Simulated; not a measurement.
# Relaxation around Pt on the Al site in AlN

Pt on the Al site in AlN, a crystal with space group P6₃mc: charge state −1, in a supercell of 72 atoms. The atoms were relaxed with r²SCAN.

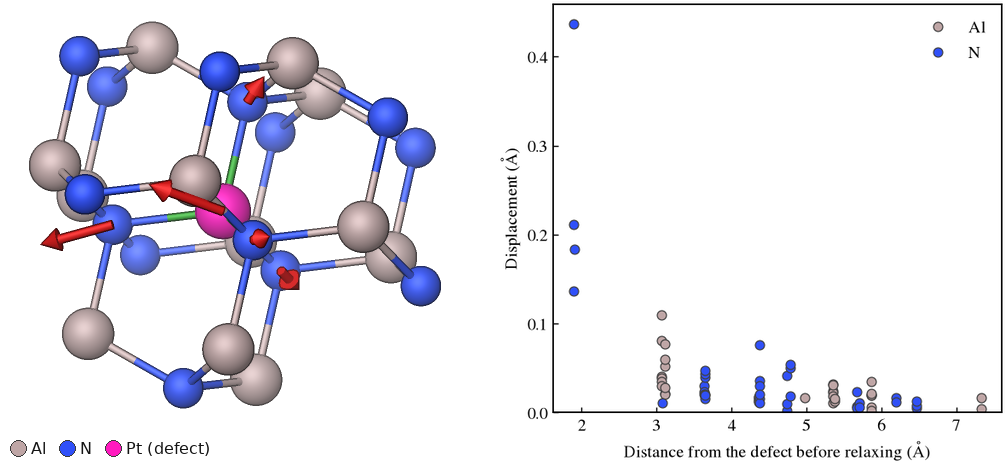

Left: the surroundings of the defect before relaxing, with arrows 3 times as long as the displacements. Right: how far each other atom moves.

The nearest neighbours of the Pt atom are four N. Their distance from it grows from 1.89 to 2.16 Å on average. They don't all do so alike: afterwards they lie between 1.98 and 2.51 Å away. One Al from farther out comes as near as that, 2.63 Å away. Pt itself leaves the site's centre by 0.47 Å. The largest displacement of another atom is 0.44 Å; beyond 4.7 Å, half the shortest distance between a defect and its periodic image, no atom moves by more than 0.06 Å.

Measured cost: 3.6 min on 4 threads of Arm Neoverse V1, shared host (relaxation of atoms, r2SCAN, Al35PtN36, 72 atoms, charge -1, k-mesh 1×1×1, cutoff 500 eV).
